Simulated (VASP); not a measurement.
## CaWO4: 7 runs along one coordinate

System: CaWO4 (12 atoms in the cell).
Method: Kohn-Sham DFT of a periodic cell, PBEsol, VASP PAW PBE potentials, recommended, no spin polarisation (VASP 6.6.1).

The 7 runs differ only in the geometry, by an even scaling of the cell at fixed fractional positions. The structure derives from an entry of the Crystallography Open Database.

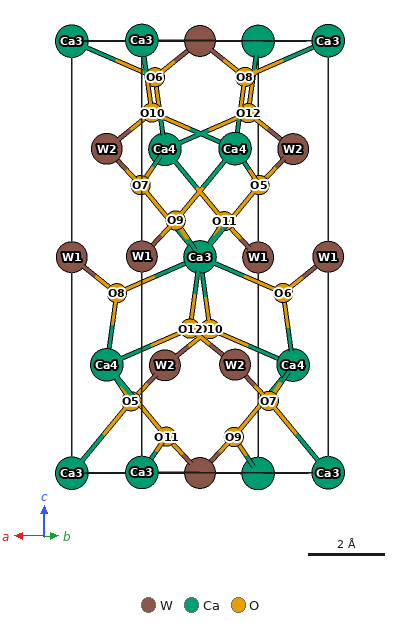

Figure 1. The structure of run 4 (ball-and-stick view of the cell 2 times as large as that of the calculation, set on its symmetry axes, seen at an oblique angle; atoms are numbered from 1 in the order of the input).

### INCAR of run 4
```
PREC = Accurate ; ENCUT = 520
EDIFF = 1E-7 ; ISMEAR = -1
SIGMA = 0.05 ; LREAL = F
LASPH = T ; NELM = 100
ALGO = Normal ; ISIF = 2
LWAVE = F ; LCHARG = F
GGA = PS ; NBANDS = 60
KPAR = 4
```

### KPOINTS of run 4
```
regular mesh
0
Gamma
  7 7 7
```

### POSCAR of run 4
```
CaWO4
1.0
   -2.6223985000      2.6223985000      5.6906500000
    2.6223985000     -2.6223985000      5.6906500000
    2.6223985000      2.6223985000     -5.6906500000
W Ca O
2 2 8
Direct
    0.5000000000      0.5000000000      0.0000000000
    0.2500000000      0.7500000000      0.5000000000
    0.0000000000      0.0000000000      0.0000000000
    0.7500000000      0.2500000000      0.5000000000
    0.3183800000      0.9050100000      0.8906700000
    0.1777100000      0.5683800000      0.9133700000
    0.0143400000      0.4277100000      0.1093300000
    0.6550100000      0.2643400000      0.0866300000
    0.4316200000      0.3449900000      0.6093300000
    0.5722900000      0.6816200000      0.5866300000
    0.7356600000      0.8222900000      0.3906700000
    0.0949900000      0.9856600000      0.4133700000
```

Command:
```bash
cat potpaw_PBE.64/W_sv/POTCAR potpaw_PBE.64/Ca_sv/POTCAR potpaw_PBE.64/O/POTCAR > POTCAR
mpirun -np 4 vasp_std > vasp.out
```

Lattice vectors (Å) and fractional positions of run 4:
```
  -2.622399    2.622399    5.690650
   2.622399   -2.622399    5.690650
   2.622399    2.622399   -5.690650
W   0.500000  0.500000  0.000000
W   0.250000  0.750000  0.500000
Ca  0.000000  0.000000  0.000000
Ca  0.750000  0.250000  0.500000
O   0.318380  0.905010  0.890670
O   0.177710  0.568380  0.913370
O   0.014340  0.427710  0.109330
O   0.655010  0.264340  0.086630
O   0.431620  0.344990  0.609330
O   0.572290  0.681620  0.586630
O   0.735660  0.822290  0.390670
O   0.094990  0.985660  0.413370
```

Run 5 differs from it as follows:
```diff
-   -2.6223985000      2.6223985000      5.6906500000
-    2.6223985000     -2.6223985000      5.6906500000
-    2.6223985000      2.6223985000     -5.6906500000
+   -2.6397658836      2.6397658836      5.7283375222
+    2.6397658836     -2.6397658836      5.7283375222
+    2.6397658836      2.6397658836     -5.7283375222
```

### Results, with one run withheld

```tsv
run	volume per atom (Å³)	free energy per atom, from the lowest run given (meV)	pressure (GPa)	gap on the mesh (eV)
1	12.262	83.21	22.14	4.69
2	12.523	51.25	16.70	4.58
3	12.784	27.72	11.79	4.47
4	13.045	11.80	7.35	4.37
5	13.306	?	?	?
6	13.567	0.00	−0.30	4.17
7	13.828	2.86	−3.59	4.08
```

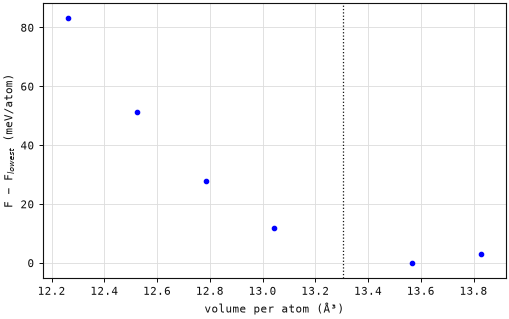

Figure 2. Free energy per atom of the runs given; the dotted line marks run 5.

What should run 5 give?

A cubic polynomial in V^(−2/3) (the Birch–Murnaghan form), fitted to the 6 runs given, misses them by under 0.01 meV per atom. With x = V^(−2/3) − 0.18104 Å⁻², it reads F = 14.993 + 5785.2 x + 5.5906e+05 x² + 2.2424e+05 x³ (meV per atom). At run 5 it gives 2.78 meV per atom, and the run itself gives 2.79. The slope of the fit gives a pressure −dF/dV of 3.56 GPa there, and the run prints 3.33 GPa. The two needn't agree exactly: the fit is approximate, and the printed stress is taken on a finite basis. The fit has its minimum at 13.561 Å³ per atom, where V d²F/dV² gives 180 GPa. Cell shape and fractional positions are held, so this is the stiffness under even scaling; the relaxed bulk modulus wasn't computed. The gap on the mesh goes, without turning, from 4.69 eV in run 1 to 4.08 eV in run 7; run 5 has 4.27 eV. These are gaps of this functional on this mesh, which can miss the band edges; they aren't the measured gap.

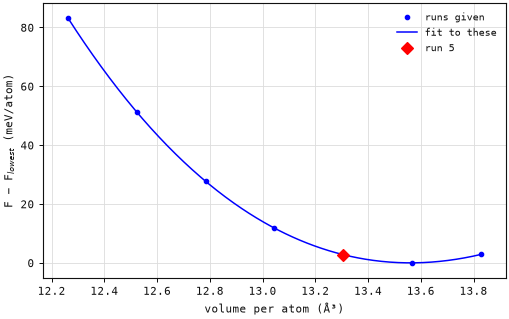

Figure 3. The fit and the withheld run.

### OSZICAR and lines of OUTCAR (run 5)
```
N       E                     dE             d eps       ncg     rms          rms(c)
DAV:   1     0.111868803261E+04    0.11187E+04   -0.52926E+04  6240   0.166E+03
DAV:   2    -0.256258588235E+02   -0.11443E+04   -0.11031E+04  7512   0.493E+02
DAV:   3    -0.121580955810E+03   -0.95955E+02   -0.95397E+02  7840   0.148E+02
DAV:   4    -0.124520504940E+03   -0.29395E+01   -0.29285E+01  8912   0.243E+01
DAV:   5    -0.124686074247E+03   -0.16557E+00   -0.16548E+00 10088   0.431E+00    0.808E+01
DAV:   6    -0.105765338147E+03    0.18921E+02   -0.11786E+02  8360   0.527E+01    0.191E+01
DAV:   7    -0.105543256698E+03    0.22208E+00   -0.19480E+01  7416   0.202E+01    0.220E+01
DAV:   8    -0.105213035841E+03    0.33022E+00   -0.20304E+00  7696   0.901E+00    0.487E+00
DAV:   9    -0.105178214680E+03    0.34821E-01   -0.22988E-01  8968   0.259E+00    0.994E-01
DAV:  10    -0.105179083044E+03   -0.86836E-03   -0.33203E-02  9360   0.813E-01    0.309E-01
DAV:  11    -0.105180295235E+03   -0.12122E-02   -0.45583E-03  7648   0.352E-01    0.280E-01
DAV:  12    -0.105180345523E+03   -0.50288E-04   -0.59059E-04  7984   0.144E-01    0.141E-02
DAV:  13    -0.105180348881E+03   -0.33575E-05   -0.77918E-05  9680   0.351E-02    0.553E-03
DAV:  14    -0.105180351858E+03   -0.29773E-05   -0.52916E-06  7688   0.104E-02    0.256E-03
DAV:  15    -0.105180351866E+03   -0.76507E-08   -0.24342E-07  5920   0.240E-03
   1 F= -.10518035E+03 E0= -.10518035E+03  d E =-.199910E-10
[... from OUTCAR:]
  free energy    TOTEN  =      -105.18035187 eV
  energy without entropy =     -105.18035187  energy(sigma->0) =     -105.18035187
 E-fermi :   3.0924     XC(G=0): -10.6226     alpha+bet :-11.1177
  free  energy   TOTEN  =      -105.1803518657 eV
  energy  without entropy=     -105.1803518657  energy(sigma->0) =     -105.18035187
```

Notes: Spin–orbit coupling is left out, which matters for W.

Wall-clock times with 12 atoms in the input: PBEsol equation of state (6 runs), 2.5 to 2.9 min each; PBEsol single point, 3.7 min. They ran on 4 MPI ranks of Intel Xeon 6975P-C (Granite Rapids). Each time covers all that its run computed. The hosts were shared with other jobs.
